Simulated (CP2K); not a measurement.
Input

```
&GLOBAL
  PROJECT nis_scf
  RUN_TYPE ENERGY_FORCE
  PRINT_LEVEL LOW
&END GLOBAL
&FORCE_EVAL
  METHOD QS
  STRESS_TENSOR ANALYTICAL
  &DFT
    BASIS_SET_FILE_NAME BASIS_MOLOPT
    BASIS_SET_FILE_NAME BASIS_MOLOPT_UZH
    POTENTIAL_FILE_NAME GTH_POTENTIALS
    &MGRID
      CUTOFF 600
      REL_CUTOFF 60
      NGRIDS 4
    &END MGRID
    &QS
      METHOD GPW
      EPS_DEFAULT 1.0E-9
    &END QS
    &KPOINTS
      SCHEME MONKHORST-PACK 7 7 4
      GAMMA_CENTERED T
      SYMMETRY T
      SYMMETRY_BACKEND SPGLIB
    &END KPOINTS
    &SCF
      SCF_GUESS ATOMIC
      EPS_SCF 1.0E-6
      MAX_SCF 100
      ADDED_MOS 20
      CHOLESKY OFF
      EPS_EIGVAL 1.0E-7
      &DIAGONALIZATION ON
        ALGORITHM STANDARD
      &END DIAGONALIZATION
      &MIXING ON
        METHOD BROYDEN_MIXING
        ALPHA 0.4
        BETA 1.5
        NBUFFER 8
      &END MIXING
      &SMEAR ON
        METHOD FERMI_DIRAC
        ELECTRONIC_TEMPERATURE [K] 580.226
      &END SMEAR
    &END SCF
    &XC
      &XC_FUNCTIONAL PBE
      &END XC_FUNCTIONAL
    &END XC
    &PRINT
      &KPOINTS ON
      &END KPOINTS
      &MULLIKEN ON
      &END MULLIKEN
      &MO ON
        ENERGIES T
        OCCUPATION_NUMBERS T
        &EACH
          QS_SCF 0
        &END EACH
        ADD_LAST NUMERIC
      &END MO
      &E_DENSITY_CUBE ON
        STRIDE 2
      &END E_DENSITY_CUBE
      &V_HARTREE_CUBE ON
        STRIDE 2
      &END V_HARTREE_CUBE
      &ELF_CUBE ON
        STRIDE 2
      &END ELF_CUBE
    &END PRINT
  &END DFT
  &SUBSYS
    &CELL
      A 3.4250000000 0.0000000000 0.0000000000
      B -1.7125000000 2.9661370080 0.0000000000
      C 0.0000000000 0.0000000000 5.3400000000
      PERIODIC XYZ
    &END CELL
    &COORD
      SCALED
      Ni  0.0000000000 0.0000000000 0.5000000000
      Ni  0.0000000000 0.0000000000 0.0000000000
      S   0.6666666667 0.3333333333 0.7500000000
      S   0.3333333333 0.6666666667 0.2500000000
    &END COORD
    &KIND Ni
      BASIS_SET DZVP-MOLOPT-SR-GTH-q18
      POTENTIAL GTH-PBE-q18
    &END KIND
    &KIND S
      BASIS_SET DZVP-MOLOPT-PBE-GTH-q6
      POTENTIAL GTH-PBE-q6
      POTENTIAL_FILE_NAME POTENTIAL_UZH
    &END KIND
    &PRINT
      &ATOMIC_COORDINATES ON
      &END ATOMIC_COORDINATES
      &CELL ON
      &END CELL
      &SYMMETRY ON
      &END SYMMETRY
    &END PRINT
  &END SUBSYS
  &PRINT
    &FORCES ON
    &END FORCES
    &STRESS_TENSOR ON
    &END STRESS_TENSOR
  &END PRINT
&END FORCE_EVAL
```

Launched as:

```sh
OMP_NUM_THREADS=1 cp2k.psmp -i nis_scf.inp -o nis_scf.out
```

Below, planes, directions and counts refer to the conventional cell (a = 3.42 Å, b = 3.43 Å, c = 5.34 Å, α = 90.00°, β = 90.00°, γ = 120.00°).

Space group P6₃/mmc.

Computed with CP2K 2026.2, Kohn-Sham DFT of a periodic cell, PBE, GTH-PBE with UZH-DZVP basis (short-range sets on d metals).

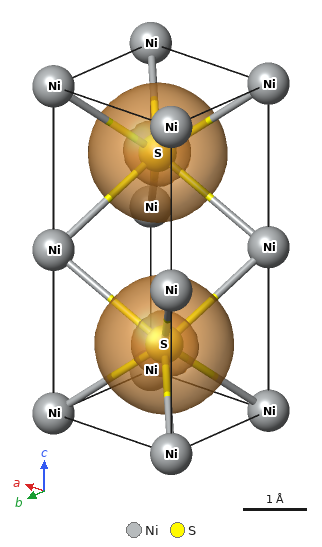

NiS. Isosurface of the ELF at 0.65 (orange), seen at an oblique angle. Core shells and regions of very low density are left out. Sticks mark near contacts.

In a pseudopotential calculation such maps are meaningful between the atoms, not at the nuclei.

Q: Describe the localisation domains.

A: The surface consists of two regions wrapped around S (the valence shell of each), counted in one cell of 4 atoms. Any copies at cell faces, edges or corners count once. Along the contacts the grid gives the following. Ni–S (2.39 Å): the ELF peaks at about 0.85 in the valence shell of S, 0.8 Å from its nucleus, and is about 0.45 at the midpoint.

The PBE single point behind this (4 atoms in its input) needed 36 s of wall time on one thread of Arm Neoverse V2. The host was shared, so the time is rough.
